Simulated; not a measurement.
# BSiPH (doublet): correlated methods under varied settings

Aim: run BSiPH (doublet) at one geometry under a spread of methods and options, and see what each costs and gives.

The runs use an electronic-structure code, Gaussian basis; the settings change from run to run.

23 further runs of the same task are left out: 8 that didn't finish, 15 set aside as unsound or not needed. Runs told in other sessions of the task aren't counted.

### 1 The geometry

The geometry is a PBE0/def2-TZVP stationary point (not a proven minimum) of the parent state, kept for this charge and spin.

4 atoms, charge 0, spin multiplicity 2.

Atoms are counted from 1 here; the program's logs count them from 0.

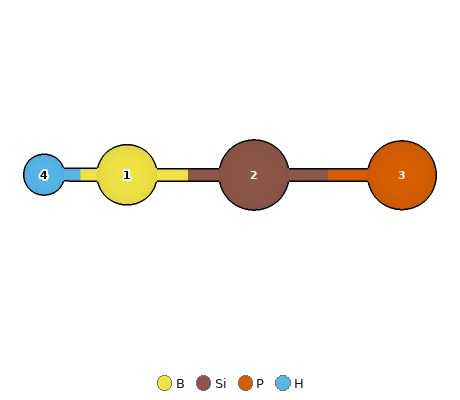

The geometry (boron yellow, silicon brown, phosphorus orange, hydrogen blue); atoms are numbered from 1 in the order of the file.

### 2 BCCD/cc-pVDZ

Input file in.yaml:

```yaml
crystal:
  periodic: [false, false, false]
  atoms:
    - {symbol: B, position_ang: [0.000000, 0.000000, 1.133575]}
    - {symbol: Si, position_ang: [0.000000, 0.000000, -0.671725]}
    - {symbol: P, position_ang: [0.000000, 0.000000, -2.772825]}
    - {symbol: H, position_ang: [0.000000, 0.000000, 2.310975]}
basis:
  gaussian: {orbitals: cc-pVDZ}
magnetization: {spin_polarized: true, initial_magnetization: 1}
hamiltonian: {xc: {name: PBE0}}
correlation: {method: bccd, electrons: valence}
accuracy: high
```

The run is started by

```
$ dft run in.yaml --threads 1 --pin off --events-out ev --progress --plain --max-ram 2393MiB
```

Output, cut to the lines that bear on the results:

```text
Functional definition: PBE0
  name "PBE0"
  cite "Adamo & Barone, J. Chem. Phys. 110, 6158 (1999) doi:10.1063/1.478522"
  cite "Perdew, Burke & Ernzerhof, Phys. Rev. Lett. 77, 3865 (1996) doi:10.1103/PhysRevLett.77.3865"
  parent pbe
[...]
1076 factors; integrals over basis functions are off by at most 3.6e-9 eV
[...]
mean field -17846.81633341 eV, -655.8584032461 hartree, gradient 2.9e-8 eV, S^2 1.131564; 10 other end points of the search recorded, 0 dependent functions left out
11 core orbitals not correlated: weight in the atoms' cores, before any rotation towards them, 1.000 or more for the frozen orbitals, at most 0.000 for the correlated occupied ones
reference -17817.43579560 eV, -654.7786883967 hartree; 7, 6 occupied and 37, 38 virtual orbitals, 1076 factors
second order -7.52062568 eV of doubles, -0.31595075 eV of singles
cycle   1  -7.76648050 eV  change    7.1e-2 eV  update   1.5e-1
[...]
cycle  40  -8.25261947 eV  change    1.2e-9 eV  update   1.5e-9
WARN: the results are in doubt because among natural orbitals full CI differs from the method by -0.143 eV
Total energy: -17825.68841508 eV, -655.0819665685 hartree
In doubt: among natural orbitals full CI differs from the method by -0.143 eV
```

Wall time 23 s (1 thread of Intel Xeon 6975P-C, shared host).

From the report: ⟨S²⟩ of the determinant 1.132 (pure doublet: 0.75); correlation -8.2526 eV; largest double amplitude 0.16. Mind the lines of doubt at the end of the log.

### 3 CCSDT(Q)/B on UHF/6-31G

in.yaml, as its differences from that of step 2:

```diff
@@ -8,6 +8,5 @@
 basis:
-  gaussian: {orbitals: cc-pVDZ}
+  gaussian: {orbitals: 6-31G}
 magnetization: {spin_polarized: true, initial_magnetization: 1}
-hamiltonian: {xc: {name: PBE0}}
-correlation: {method: bccd, electrons: valence}
-accuracy: high
+correlation: {method: ccsdt_q_b, electrons: outside_noble_gas}
+output: {forces: true}
```

Launched as before.

Output, cut to the lines that bear on the results:

```text
Functional definition: HF
  name "HF"
  cite "Fock, Z. Phys. 61, 126 (1930) doi:10.1007/BF01340294"
  parent pbe
[...]
737 factors; integrals over basis functions are off by at most 8.1e-8 eV
[...]
mean field -17815.95761787 eV, -654.7243663668 hartree, gradient 1.8e-6 eV, S^2 1.781595; 17 other end points of the search recorded, 0 dependent functions left out
determinant -17815.95761787 eV, -654.7243663668 hartree, with singles and doubles -17820.13913945 eV, -654.8780344507 hartree
determinant -17815.43652037 eV, -654.7052163869 hartree, with singles and doubles -17820.07943606 eV, -654.8758403914 hartree
determinant -17814.64776006 eV, -654.6762299803 hartree, with singles and doubles -17818.76938041 eV, -654.8276967344 hartree
determinant -17813.49354221 eV, -654.6338132568 hartree, with singles and doubles -17817.83080672 eV, -654.7932047873 hartree
[...]
11 core orbitals not correlated: weight in the atoms' cores, before any rotation towards them, 1.000 or more for the frozen orbitals, at most 0.000 for the correlated occupied ones
reference -17815.95761787 eV, -654.7243663668 hartree; 7, 6 occupied and 19, 20 virtual orbitals, 737 factors
second order -2.91372843 eV of doubles, -0.00000000 eV of singles
cycle   1  -3.40456840 eV  change   -4.9e-1 eV  update   1.2e-1
[...]
cycle  34  -4.55105552 eV  change    7.2e-7 eV  update   4.6e-7
perturbative correction -0.03953309 eV, -0.0014528144 hartree
[...]
Total energy: -17820.54820648 eV, -654.8930673869 hartree
Atom 0 at     0.000000     0.000000     1.133575 Å, force     0.000000    -0.000000     1.387899 eV/Å
Atom 1 at     0.000000     0.000000    -0.671725 Å, force     0.000000     0.000000    -1.060604 eV/Å
Atom 2 at     0.000000     0.000000    -2.772825 Å, force     0.000000     0.000000    -0.619625 eV/Å
Atom 3 at     0.000000     0.000000     2.310975 Å, force    -0.000000     0.000000     0.292331 eV/Å
Dipole moment:    -0.000000     0.000000     0.316819 e Å
```

It took 72 s on 1 thread of Intel Xeon 6975P-C, shared host; peak memory 1.1 GiB.

From the report: ⟨S²⟩ of the determinant 1.782 (pure doublet: 0.75); correlation -4.5906 eV; T1 0.105; largest double amplitude 0.26. The determinant of CCSDT(Q)/B (⟨S²⟩ 1.78) is far from a pure spin state, so its energy mixes those of several spin states; high orders of coupled cluster remove much of that, low ones don't.

### 4 CCSDT on ROHF/6-31G

in.yaml, as its differences from that of step 3:

```diff
@@ -9,4 +9,4 @@
   gaussian: {orbitals: 6-31G}
-magnetization: {spin_polarized: true, initial_magnetization: 1}
-correlation: {method: ccsdt_q_b, electrons: outside_noble_gas}
+magnetization: {spin_polarized: false, initial_magnetization: 1}
+correlation: {method: ccsdt, electrons: outside_noble_gas, diis_vectors: 2}
 output: {forces: true}
```

Same command.

Output, cut to the lines that bear on the results:

```text
Functional definition: HF
  name "HF"
  cite "Fock, Z. Phys. 61, 126 (1930) doi:10.1007/BF01340294"
  parent pbe
[...]
737 factors; integrals over basis functions are off by at most 8.1e-8 eV
[...]
mean field -17814.89062728 eV, -654.6851551861 hartree, gradient 1.9e-6 eV, S^2 0.750000; 14 other end points of the search recorded, 0 dependent functions left out
[...]
determinant -17814.89062728 eV, -654.6851551861 hartree, with singles and doubles -17820.13626666 eV, -654.8779288775 hartree
determinant -17814.79267542 eV, -654.6815555217 hartree, with singles and doubles -17820.18449078 eV, -654.8797010814 hartree
determinant -17814.68062774 eV, -654.6774378453 hartree, with singles and doubles -17820.16547912 eV, -654.8790024157 hartree
determinant -17813.38846830 eV, -654.6299518618 hartree, with singles and doubles -17817.83392400 eV, -654.7933193454 hartree
[...]
11 core orbitals not correlated: weight in the atoms' cores, before any rotation towards them, 1.000 or more for the frozen orbitals, at most 0.000 for the correlated occupied ones
reference -17814.68062774 eV, -654.6774378453 hartree; 7, 6 occupied and 19, 20 virtual orbitals, 737 factors
second order -4.92970181 eV of doubles, -0.15280992 eV of singles
cycle   1  -4.91738973 eV  change    1.7e-1 eV  update   1.8e-1
[...]
cycle  55  -5.81580690 eV  change    4.5e-7 eV  update   1.3e-6
[...]
Total energy: -17820.49643465 eV, -654.8911648070 hartree
Atom 0 at     0.000000     0.000000     1.133575 Å, force    -0.000000    -0.000000     1.412657 eV/Å
Atom 1 at     0.000000     0.000000    -0.671725 Å, force     0.000000    -0.000000    -1.198388 eV/Å
Atom 2 at     0.000000     0.000000    -2.772825 Å, force    -0.000000     0.000000    -0.505921 eV/Å
Atom 3 at     0.000000     0.000000     2.310975 Å, force     0.000000    -0.000000     0.291652 eV/Å
Dipole moment:    -0.000000     0.000000     0.330963 e Å
```

Run time: 53 s. Hardware: 1 thread of Intel Xeon 6975P-C, shared host; peak memory 0.53 GiB.

From the report: correlation -5.8158 eV; T1 0.043; largest double amplitude 0.21.

### 5 All runs side by side

 † marks a result that the program doubts.

```csv
level,correlated,functions,energy (eV),time
BCCD/cc-pVDZ (on PBE0 orbitals) †,valence,55,-17825.6884,23 s
CCSDT(Q)/B on UHF/6-31G,outside noble gas,37,-17820.5482,72 s
CCSDT on ROHF/6-31G,outside noble gas,37,-17820.4964,53 s
```

### 6 Results

| quantity | value |
| --- | --- |
| runs | 3 |
| quickest | BCCD/cc-pVDZ (on PBE0 orbitals) †, 23 s |
| slowest | CCSDT(Q)/B on UHF/6-31G, 72 s |

What this shows: Total energies in different bases, with other cores or another treatment of relativity can't be set against each other. CCSDT(Q)/B on UHF/6-31G took 3 times as long as BCCD/cc-pVDZ (on PBE0 orbitals) †; the jobs differ in more than the method.
